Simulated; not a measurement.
# C10H12O2Ti: single points with varied inputs

How do the results and run time of C10H12O2Ti respond when the settings are drawn wide?

Method: the settings change from run to run; program: unnamed code, Gaussian basis.

## Step 1: The molecule

The geometry comes from an earlier relaxation with PBE0-D4 in a triple-zeta def2 set; it is a stationary point, not always the lowest conformer.

SMILES `[OH][Ti]12345678([OH])([C@H]9[C@@H]1[C@@H]2[C@@H]3[C@H]94)[C@H]1[C@@H]5[C@@H]6[C@@H]7[C@H]18`, 25 atoms, charge 0, spin multiplicity 1.

Atoms are counted from 1 here; the program's logs count them from 0.

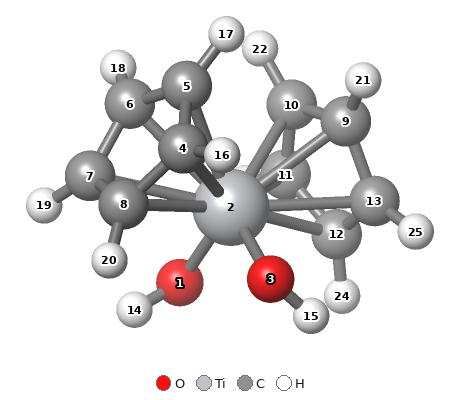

The structure; oxygen red, titanium light grey, carbon grey, hydrogen white; atoms are numbered from 1 in the order of the file.

Geometry (Å):

```
atom     x (Å)     y (Å)     z (Å)
  O1   0.08894  -1.09668  -1.90058
 Ti2   0.11796  -0.40320  -0.15501
  O3   0.79059  -1.90783   0.74637
  C4  -1.46439  -0.70412   1.64017
  C5  -1.53015   0.64116   1.25385
  C6  -2.00907   0.69121  -0.07721
  C7  -2.27324  -0.62909  -0.48675
  C8  -1.92186  -1.49279   0.56094
  C9   1.41053   1.34083   0.85347
 C10   0.78427   1.90596  -0.28336
 C11   1.30175   1.27396  -1.42176
 C12   2.26450   0.33013  -0.99959
 C13   2.34145   0.38799   0.39981
 H14  -0.53148  -1.81755  -2.02615
 H15   1.68955  -2.13985   0.50467
 H16  -1.06978  -1.08220   2.56991
 H17  -1.24843   1.49001   1.85686
 H18  -2.16311   1.57909  -0.67078
 H19  -2.63054  -0.91697  -1.46358
 H20  -1.93226  -2.57109   0.53430
 H21   1.22524   1.60140   1.88406
 H22   0.02839   2.67543  -0.27199
 H23   0.97688   1.42598  -2.43881
 H24   2.79366  -0.35470  -1.64348
 H25   2.96059  -0.22710   1.03467
```

## Step 2: PBE/x2c-TZVPPall

Options: charge +1, multiplicity 2, atoms shaken by 0.08 Å, a grid of angular degree 11, D3(BJ) with three-body dispersion.

in.yaml

```yaml
crystal:
  periodic: [false, false, false]
  atoms:
    - {symbol: O, position_ang: [0.018053, -1.079805, -1.830007]}
    - {symbol: Ti, position_ang: [0.007508, -0.332975, -0.142827]}
    - {symbol: O, position_ang: [0.656383, -1.908013, 0.909318]}
    - {symbol: C, position_ang: [-1.351152, -0.689222, 1.601547]}
    - {symbol: C, position_ang: [-1.525916, 0.638009, 1.219520]}
    - {symbol: C, position_ang: [-1.965077, 0.733174, -0.091557]}
    - {symbol: C, position_ang: [-2.214776, -0.659060, -0.488788]}
    - {symbol: C, position_ang: [-2.008672, -1.566604, 0.507247]}
    - {symbol: C, position_ang: [1.519761, 1.400469, 0.840987]}
    - {symbol: C, position_ang: [0.772904, 1.833221, -0.381048]}
    - {symbol: C, position_ang: [1.324326, 1.197877, -1.362647]}
    - {symbol: C, position_ang: [2.285720, 0.316529, -0.975899]}
    - {symbol: C, position_ang: [2.366177, 0.428805, 0.431488]}
    - {symbol: H, position_ang: [-0.528917, -1.755621, -2.058466]}
    - {symbol: H, position_ang: [1.590028, -2.331105, 0.517720]}
    - {symbol: H, position_ang: [-1.137225, -1.045643, 2.507376]}
    - {symbol: H, position_ang: [-1.312391, 1.458352, 1.853880]}
    - {symbol: H, position_ang: [-2.310477, 1.611537, -0.558982]}
    - {symbol: H, position_ang: [-2.637532, -1.036274, -1.429164]}
    - {symbol: H, position_ang: [-1.958847, -2.582745, 0.611963]}
    - {symbol: H, position_ang: [1.190030, 1.598248, 1.914896]}
    - {symbol: H, position_ang: [0.054079, 2.647812, -0.311303]}
    - {symbol: H, position_ang: [1.077153, 1.396884, -2.398240]}
    - {symbol: H, position_ang: [2.711512, -0.347536, -1.596154]}
    - {symbol: H, position_ang: [2.932088, -0.195720, 1.008150]}
basis:
  gaussian: {orbitals: x2c-TZVPPall, final_grid: {core_spheres: 5, valence_spheres: 4, degree: 11}}
total_charge: 1
magnetization: {spin_polarized: true, initial_magnetization: 1}
hamiltonian: {xc: {name: PBE}, dispersion: d3bjatm}
```

Run with:

```
> dft run in.yaml --threads 11 --pin off --events-out ev --progress --plain --max-ram 174080MiB --backend cuda --devices 0, --max-vram 75GiB
```

Standard output:

```text
Functional definition: PBE
  name "PBE"
  cite "Perdew, Burke & Ernzerhof, Phys. Rev. Lett. 77, 3865 (1996) doi:10.1103/PhysRevLett.77.3865"
  parent pbe
  parameter kappa = 0.804
  parameter beta = 0.06672455060314922
  exchange = pbe_x(kappa = kappa, mu = beta*pi^2/3)
  correlation = pbe_c(beta = beta)
3243 factors; their error is unknown
mean field evaluation 1: about -37830.8009 eV, gradient 1.0e2 eV
mean field evaluation 2: about -37444.8421 eV, gradient 3.6e2 eV
mean field evaluation 4: about -37775.6597 eV, gradient 1.9e2 eV
mean field evaluation 8: about -37875.9044 eV, gradient 2.3e0 eV
mean field evaluation 16: about -37875.9321 eV, gradient 3.3e-5 eV
mean field evaluation 32: about -37875.7423 eV, gradient 9.3e-1 eV
mean field -37875.93210918 eV, -1391.9148317834 hartree, gradient 2.5e-5 eV, S^2 0.755739; 8 other end points of the search recorded, 0 dependent functions left out
reference -37875.93214072 eV, -1391.9148329427 hartree; 55, 54 occupied and 549, 550 virtual orbitals, 3243 factors
Total energy: -37876.84085021 eV, -1391.9482274005 hartree
Relativity: scalar
```

Wall time 12 s (1 × H100 with 11 threads of AMD EPYC 7R13, shared host).

⟨S²⟩ 0.756.

## Step 3: wB97M-V/cc-pVTZ-DK

Options: the search for lower states set to full.

in.yaml

```yaml
crystal:
  periodic: [false, false, false]
  atoms:
    - {symbol: O, position_ang: [0.088935, -1.096678, -1.900585]}
    - {symbol: Ti, position_ang: [0.117955, -0.403200, -0.155012]}
    - {symbol: O, position_ang: [0.790589, -1.907827, 0.746373]}
    - {symbol: C, position_ang: [-1.464391, -0.704120, 1.640175]}
    - {symbol: C, position_ang: [-1.530146, 0.641165, 1.253847]}
    - {symbol: C, position_ang: [-2.009073, 0.691212, -0.077213]}
    - {symbol: C, position_ang: [-2.273238, -0.629085, -0.486753]}
    - {symbol: C, position_ang: [-1.921855, -1.492789, 0.560937]}
    - {symbol: C, position_ang: [1.410529, 1.340832, 0.853471]}
    - {symbol: C, position_ang: [0.784274, 1.905962, -0.283360]}
    - {symbol: C, position_ang: [1.301754, 1.273961, -1.421761]}
    - {symbol: C, position_ang: [2.264498, 0.330126, -0.999587]}
    - {symbol: C, position_ang: [2.341448, 0.387992, 0.399807]}
    - {symbol: H, position_ang: [-0.531478, -1.817551, -2.026152]}
    - {symbol: H, position_ang: [1.689550, -2.139852, 0.504670]}
    - {symbol: H, position_ang: [-1.069785, -1.082200, 2.569910]}
    - {symbol: H, position_ang: [-1.248429, 1.490005, 1.856861]}
    - {symbol: H, position_ang: [-2.163109, 1.579085, -0.670780]}
    - {symbol: H, position_ang: [-2.630543, -0.916969, -1.463581]}
    - {symbol: H, position_ang: [-1.932264, -2.571087, 0.534296]}
    - {symbol: H, position_ang: [1.225238, 1.601397, 1.884064]}
    - {symbol: H, position_ang: [0.028392, 2.675432, -0.271989]}
    - {symbol: H, position_ang: [0.976884, 1.425977, -2.438813]}
    - {symbol: H, position_ang: [2.793661, -0.354703, -1.643478]}
    - {symbol: H, position_ang: [2.960594, -0.227097, 1.034674]}
basis:
  gaussian: {orbitals: cc-pVTZ-DK}
hamiltonian: {xc: {name: wB97M-V}}
scf: {lower_state_search: full}
output: {forces: true}
```

Launched as before.

Standard output, shortened:

```text
Functional definition: wB97M-V
  name "wB97M-V"
  cite "Mardirossian & Head-Gordon, J. Chem. Phys. 144, 214110 (2016) doi:10.1063/1.4952647"
  cite "Becke, J. Chem. Phys. 107, 8554 (1997) doi:10.1063/1.475007"
  cite "Vydrov & Van Voorhis, J. Chem. Phys. 133, 244103 (2010) doi:10.1063/1.3521275"
  # Of w^i u^j: cxij and so on, Table III.
[...]
  gx(w, u) = 1 - cx + cx01*u + cx10*w
  gss(w, u) = css00 + css04*u^4 + css10*w + css20*w^2 + css43*w^4*u^3
  gos(w, u) = cos00 + cos10*w + (cos20 + cos21*u)*w^2 + (cos60 + cos61*u)*w^6
[...]
      + integral(e_c_pw_mod_opposite_spin*gos(b97_w_opposite, b97_u_opposite)) + vv10(b, c)
3261 factors; their error is unknown
782 factors; integrals over basis functions are off by at most 3.4e-6 eV
[...]
Atom 15 at    -1.069785    -1.082200     2.569910 Å, force    -0.035000     0.032158    -0.076535 eV/Å
Atom 16 at    -1.248429     1.490005     1.856861 Å, force    -0.019652    -0.063973    -0.048105 eV/Å
Atom 17 at    -2.163109     1.579085    -0.670780 Å, force     0.006792    -0.067807     0.049136 eV/Å
Atom 18 at    -2.630543    -0.916969    -1.463581 Å, force     0.035554     0.022720     0.082926 eV/Å
Atom 19 at    -1.932264    -2.571087     0.534296 Å, force     0.000797     0.090015     0.003707 eV/Å
Atom 20 at     1.225238     1.601397     1.884064 Å, force     0.017953    -0.015697    -0.080877 eV/Å
Atom 21 at     0.028392     2.675432    -0.271989 Å, force     0.055951    -0.060402     0.000841 eV/Å
Atom 22 at     0.976884     1.425977    -2.438813 Å, force     0.027799    -0.011152     0.085447 eV/Å
Atom 23 at     2.793661    -0.354703    -1.643478 Å, force    -0.044557     0.058046     0.052528 eV/Å
Atom 24 at     2.960594    -0.227097     1.034674 Å, force    -0.056357     0.048651    -0.056154 eV/Å
Dipole moment:    -0.066596     0.226398     0.086791 e Å
```

Run time: 16 s. Hardware: 1 × H100 with 11 threads of AMD EPYC 7R13, shared host.

Largest force 0.180 eV/Å, dipole 1.21 D.

## Step 4: B2PLYP/aug-pcseg-2

Set apart from the defaults: multiplicity 3.

Edit in.yaml of step 3 so:

```diff
@@ -29,5 +29,5 @@
 basis:
-  gaussian: {orbitals: cc-pVTZ-DK}
-hamiltonian: {xc: {name: wB97M-V}}
-scf: {lower_state_search: full}
+  gaussian: {orbitals: aug-pcseg-2}
+magnetization: {spin_polarized: true, initial_magnetization: 2}
+hamiltonian: {xc: {name: B2PLYP}}
 output: {forces: true}
```

The command is unchanged.

Standard output, shortened:

```text
Functional definition: B2PLYP
  name "B2PLYP"
  cite "Grimme, J. Chem. Phys. 124, 034108 (2006) doi:10.1063/1.2148954"
  cite "Becke, Phys. Rev. A 38, 3098 (1988) doi:10.1103/PhysRevA.38.3098"
  cite "Lee, Yang & Parr, Phys. Rev. B 37, 785 (1988) doi:10.1103/PhysRevB.37.785"
[...]
5509 factors; integrals over basis functions are off by at most 1.1e-3 eV
[...]
mean field -37741.05558126 eV, -1386.9582108052 hartree, gradient 5.5e-8 eV, S^2 2.041250; 7 other end points of the search recorded, 6 dependent functions left out
17 core orbitals not correlated: weight in the atoms' cores, before any rotation towards them, 1.000 or more for the frozen orbitals, at most 0.000 for the correlated occupied ones
reference -37741.05585673 eV, -1386.9582209283 hartree; 39, 37 occupied and 847, 849 virtual orbitals, 5509 factors
second order -85.16040702 eV of doubles, -0.00000000 eV of singles
[...]
Atom 15 at    -1.069785    -1.082200     2.569910 Å, force    -0.065354     0.030904    -0.120261 eV/Å
Atom 16 at    -1.248429     1.490005     1.856861 Å, force    -0.190226    -0.068917     0.004029 eV/Å
Atom 17 at    -2.163109     1.579085    -0.670780 Å, force    -0.071631    -0.091299     0.087290 eV/Å
Atom 18 at    -2.630543    -0.916969    -1.463581 Å, force    -0.006190     0.023151     0.135256 eV/Å
Atom 19 at    -1.932264    -2.571087     0.534296 Å, force    -0.048697     0.095103     0.032085 eV/Å
Atom 20 at     1.225238     1.601397     1.884064 Å, force     0.092195     0.033516    -0.109660 eV/Å
Atom 21 at     0.028392     2.675432    -0.271989 Å, force     0.193826     0.048746    -0.011207 eV/Å
Atom 22 at     0.976884     1.425977    -2.438813 Å, force     0.062499    -0.024258     0.123278 eV/Å
Atom 23 at     2.793661    -0.354703    -1.643478 Å, force    -0.009767     0.102450     0.042770 eV/Å
Atom 24 at     2.960594    -0.227097     1.034674 Å, force    -0.030270     0.100965    -0.088504 eV/Å
Dipole moment:    -0.084793     0.274516     0.105435 e Å
```

Run time: 90 s. Hardware: 1 × H100 with 11 threads of AMD EPYC 7R13, shared host; peak host memory 24 GiB.

Largest force 3.114 eV/Å, dipole 1.47 D, ⟨S²⟩ 2.041.

## Step 5: B97M-V/def2-SVPD

Options: unrestricted orbitals, finite nuclei, high accuracy.

Edit in.yaml of step 4 so:

```diff
@@ -29,5 +29,5 @@
 basis:
-  gaussian: {orbitals: aug-pcseg-2}
-magnetization: {spin_polarized: true, initial_magnetization: 2}
-hamiltonian: {xc: {name: B2PLYP}}
-output: {forces: true}
+  gaussian: {orbitals: def2-SVPD, nuclear_model: gaussian}
+magnetization: {spin_polarized: true, initial_magnetization: 0}
+hamiltonian: {xc: {name: B97M-V}}
+accuracy: high
```

Same command.

Standard output, shortened:

```text
Functional definition: B97M-V
  name "B97M-V"
  cite "Mardirossian & Head-Gordon, J. Chem. Phys. 142, 074111 (2015) doi:10.1063/1.4907719"
  cite "Becke, J. Chem. Phys. 107, 8554 (1997) doi:10.1063/1.475007"
  cite "Vydrov & Van Voorhis, J. Chem. Phys. 133, 244103 (2010) doi:10.1063/1.3521275"
  # Of w^i u^j: cxij and so on, Table III.
[...]
  gx(w, u) = cx00 + cx01*u + cx02*u^2 + (cx10 + cx11*u)*w
  gss(w, u) = css00 + css02*u^2 + css10*w + (css32*w^3 + css42*w^4)*u^2
  gos(w, u) = cos00 + cos01*u + cos03*u^3 + cos10*w + cos32*w^3*u^2
[...]
      + integral(e_c_pw_mod_opposite_spin*gos(b97_w_opposite, b97_u_opposite)) + vv10(b, c)
7634 factors; integrals over basis functions are off by at most 1.4e-8 eV
[...]
mean field -37759.08983343 eV, -1387.6209573483 hartree, gradient 3.3e-8 eV, S^2 0.000000; 0 other end points of the search recorded, 0 dependent functions left out
reference -37759.08984592 eV, -1387.6209578071 hartree; 55, 55 occupied and 321, 321 virtual orbitals, 7634 factors
Total energy: -37759.08984592 eV, -1387.6209578071 hartree
```

It took 20 s on 1 × H100 with 11 threads of AMD EPYC 7R13, shared host; peak host memory 3.4 GiB.

⟨S²⟩ 0.000.

## Step 6: revPBE0/def2-SVP

This run has finite nuclei, D3(BJ) dispersion, high accuracy.

Edit in.yaml of step 5 so:

```diff
@@ -29,5 +29,5 @@
 basis:
-  gaussian: {orbitals: def2-SVPD, nuclear_model: gaussian}
-magnetization: {spin_polarized: true, initial_magnetization: 0}
-hamiltonian: {xc: {name: B97M-V}}
+  gaussian: {orbitals: def2-SVP, nuclear_model: gaussian}
+hamiltonian: {xc: {name: revPBE0}, dispersion: d3bj}
 accuracy: high
+output: {forces: true}
```

Run with:

```
> dft run in.yaml --threads 11 --pin off --events-out ev --progress --plain --max-ram 174080MiB --backend cpu
```

Standard output, shortened:

```text
Functional definition: revPBE0
  name "revPBE0"
  cite "Zhang & Yang, Phys. Rev. Lett. 80, 890 (1998) doi:10.1103/PhysRevLett.80.890"
  cite "Adamo & Barone, J. Chem. Phys. 110, 6158 (1999) doi:10.1063/1.478522"
  cite "Perdew, Burke & Ernzerhof, Phys. Rev. Lett. 77, 3865 (1996) doi:10.1103/PhysRevLett.77.3865"
[...]
6521 factors; integrals over basis functions are off by at most 7.6e-8 eV
[...]
mean field -37754.76153804 eV, -1387.4618954265 hartree, gradient 2.9e-8 eV, S^2 0.000000; 0 other end points of the search recorded, 0 dependent functions left out
[...]
reference -37754.76154795 eV, -1387.4618957907 hartree; 55, 55 occupied and 204, 204 virtual orbitals, 6521 factors
Total energy: -37756.66473067 eV, -1387.5318364657 hartree
Atom 0 at     0.088935    -1.096678    -1.900585 Å, force     0.122691     0.218477     0.284561 eV/Å
[...]
Atom 15 at    -1.069785    -1.082200     2.569910 Å, force     0.123253    -0.120098     0.286833 eV/Å
Atom 16 at    -1.248429     1.490005     1.856861 Å, force     0.070746     0.261520     0.191772 eV/Å
Atom 17 at    -2.163109     1.579085    -0.670780 Å, force    -0.056342     0.274450    -0.185021 eV/Å
Atom 18 at    -2.630543    -0.916969    -1.463581 Å, force    -0.109533    -0.086023    -0.304583 eV/Å
Atom 19 at    -1.932264    -2.571087     0.534296 Å, force     0.000892    -0.335327    -0.005886 eV/Å
Atom 20 at     1.225238     1.601397     1.884064 Å, force    -0.049158     0.083379     0.321162 eV/Å
Atom 21 at     0.028392     2.675432    -0.271989 Å, force    -0.220447     0.248221     0.001852 eV/Å
Atom 22 at     0.976884     1.425977    -2.438813 Å, force    -0.100480     0.043532    -0.315679 eV/Å
Atom 23 at     2.793661    -0.354703    -1.643478 Å, force     0.160294    -0.213424    -0.202879 eV/Å
Atom 24 at     2.960594    -0.227097     1.034674 Å, force     0.189496    -0.190391     0.199721 eV/Å
Dipole moment:    -0.050541     0.171441     0.065642 e Å
```

It took 17 s on 11 threads of AMD EPYC 7R13, shared host; peak memory 3.3 GiB.

Largest force 0.379 eV/Å, dipole 0.91 D.

## Step 7: wPBEh/ANO-RCC-VTZP

This run has unrestricted orbitals, atoms shaken by 0.15 Å.

in.yaml

```yaml
crystal:
  periodic: [false, false, false]
  atoms:
    - {symbol: O, position_ang: [-0.168144, -1.122234, -1.880262]}
    - {symbol: Ti, position_ang: [0.209225, -0.570048, -0.163383]}
    - {symbol: O, position_ang: [0.872220, -1.792139, 0.578610]}
    - {symbol: C, position_ang: [-1.596088, -0.593225, 1.600579]}
    - {symbol: C, position_ang: [-1.768061, 0.564995, 1.418774]}
    - {symbol: C, position_ang: [-1.931742, 0.539777, -0.043096]}
    - {symbol: C, position_ang: [-2.195197, -0.502145, -0.420472]}
    - {symbol: C, position_ang: [-2.092321, -1.469069, 0.632814]}
    - {symbol: C, position_ang: [1.187643, 1.300652, 0.847705]}
    - {symbol: C, position_ang: [0.900515, 2.040679, -0.133637]}
    - {symbol: C, position_ang: [1.496980, 1.447739, -1.186854]}
    - {symbol: C, position_ang: [2.444973, 0.649545, -0.942846]}
    - {symbol: C, position_ang: [2.320996, 0.485446, 0.374558]}
    - {symbol: H, position_ang: [-0.471289, -2.070609, -2.043004]}
    - {symbol: H, position_ang: [1.694808, -2.092924, 0.642603]}
    - {symbol: H, position_ang: [-1.101583, -1.228838, 2.616848]}
    - {symbol: H, position_ang: [-1.342464, 1.517705, 1.770261]}
    - {symbol: H, position_ang: [-2.232503, 1.584927, -0.680816]}
    - {symbol: H, position_ang: [-2.582774, -1.111835, -1.384148]}
    - {symbol: H, position_ang: [-1.844632, -2.263142, 0.569839]}
    - {symbol: H, position_ang: [1.092868, 1.625435, 2.011460]}
    - {symbol: H, position_ang: [0.117747, 2.745486, -0.286485]}
    - {symbol: H, position_ang: [1.118393, 1.363386, -2.664315]}
    - {symbol: H, position_ang: [2.825449, -0.468638, -1.644531]}
    - {symbol: H, position_ang: [2.724260, -0.274029, 1.027920]}
basis:
  gaussian: {orbitals: ANO-RCC-VTZP}
magnetization: {spin_polarized: true, initial_magnetization: 0}
hamiltonian: {xc: {name: wPBEh}}
output: {forces: true}
```

Run with:

```
> dft run in.yaml --threads 11 --pin off --events-out ev --progress --plain --max-ram 174080MiB --backend cuda --devices 0, --max-vram 75GiB
```

Standard output, shortened:

```text
Functional definition: wPBEh
  name "wPBEh"
  cite "Heyd, Scuseria & Ernzerhof, J. Chem. Phys. 118, 8207 (2003) doi:10.1063/1.1564060"
  cite "Krukau, Vydrov, Izmaylov & Scuseria, J. Chem. Phys. 125, 224106 (2006) doi:10.1063/1.2404663"
  cite "Heyd & Scuseria, J. Chem. Phys. 120, 7274 (2004) doi:10.1063/1.1668634"
  cite "Ernzerhof & Perdew, J. Chem. Phys. 109, 3313 (1998) doi:10.1063/1.476928"
  cite "Perdew, Burke & Ernzerhof, Phys. Rev. Lett. 77, 3865 (1996) doi:10.1103/PhysRevLett.77.3865"
  parent pbe
[...]
3939 factors; their error is unknown
232 factors; integrals over basis functions are off by at most 6.3e-7 eV
[...]
mean field -37874.22218850 eV, -1391.8519933577 hartree, gradient 1.2e-5 eV, S^2 0.000000; 0 other end points of the search recorded, 0 dependent functions left out
[...]
Atom 15 at    -1.101583    -1.228838     2.616848 Å, force    -1.544305     2.343482    -2.513184 eV/Å
Atom 16 at    -1.342464     1.517705     1.770261 Å, force    -0.602303    -0.919832     0.775963 eV/Å
Atom 17 at    -2.232503     1.584927    -0.680816 Å, force     1.214025    -2.800603     1.804810 eV/Å
Atom 18 at    -2.582774    -1.111835    -1.384148 Å, force     0.963889     2.765812     1.626965 eV/Å
Atom 19 at    -1.844632    -2.263142     0.569839 Å, force     4.529956   -18.189675    -1.403978 eV/Å
Atom 20 at     1.092868     1.625435     2.011460 Å, force    -0.014110    -1.218917    -2.900854 eV/Å
Atom 21 at     0.117747     2.745486    -0.286485 Å, force    -0.374742     0.562659     0.310909 eV/Å
Atom 22 at     1.118393     1.363386    -2.664315 Å, force     0.813759     1.124806     4.549815 eV/Å
Atom 23 at     2.825449    -0.468638    -1.644531 Å, force    -0.794762     4.322560     1.845738 eV/Å
Atom 24 at     2.724260    -0.274029     1.027920 Å, force     0.691744     0.286624    -0.010185 eV/Å
Dipole moment:     0.356817    -0.421046     0.133696 e Å
```

It took 17 s on 1 × H100 with 11 threads of AMD EPYC 7R13, shared host; peak host memory 3.1 GiB.

Largest force 26.257 eV/Å, dipole 2.73 D, ⟨S²⟩ 0.000.

(Part 1 of 2 ends here.)
